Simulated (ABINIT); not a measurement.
# Match the bands to the compounds

CaS and CaSe in one structure type (Fm3̄m), both computed with LDA in ABINIT. They differ in one element alone, S and Se, which stand in one column of the periodic table. Each panel has its zero at its own valence-band top.

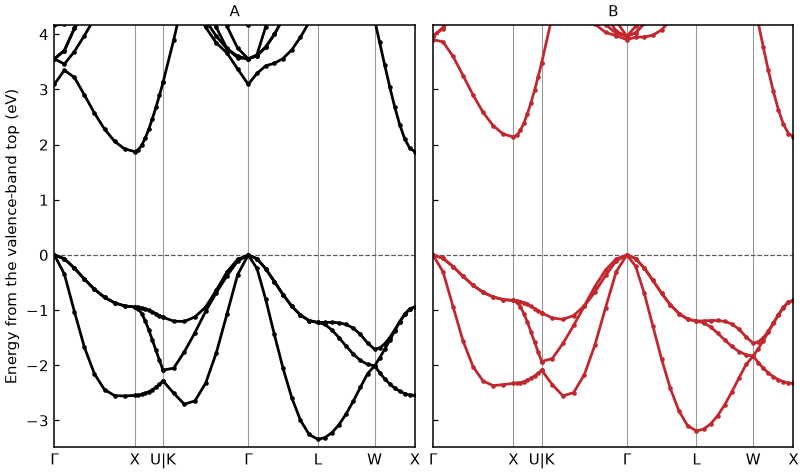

**Which panel shows which compound? The gap falls down the column in these runs.**

A is CaSe and B is CaS.

| compound | a (Å) | gap on the path (eV) | kind | valence top | conduction bottom |
| --- | --- | --- | --- | --- | --- |
| CaS | 5.69 | 2.14 | indirect | Γ | X |
| CaSe | 5.91 | 1.87 | indirect | Γ | X |

Both gaps are indirect on this path. Spin–orbit coupling is left out, which matters most for the heaviest of them.

Wall times in the study that this comes from, which may hold more runs than are used here (ABINIT, LDA, 2 atoms), on shared hosts:

| run | formula | k-mesh | cutoff | hardware | wall time |
| --- | --- | --- | --- | --- | --- |
| SCF | CaS | 6×6×6 | 30 Ha | 4 MPI ranks of Intel Xeon Platinum 8488C (Sapphire Rapids) | 5.4 s |
| bands | CaS | – | 30 Ha | 4 MPI ranks of Intel Xeon Platinum 8488C (Sapphire Rapids) | 10 s |
| SCF | CaSe | 6×6×6 | 39 Ha | 4 MPI ranks of Arm Neoverse V2 | 11 s |
| bands | CaSe | – | 39 Ha | 4 MPI ranks of Arm Neoverse V2 | 22 s |

Each time is that of one step. Some steps read the files of earlier runs, which need not all be listed here.
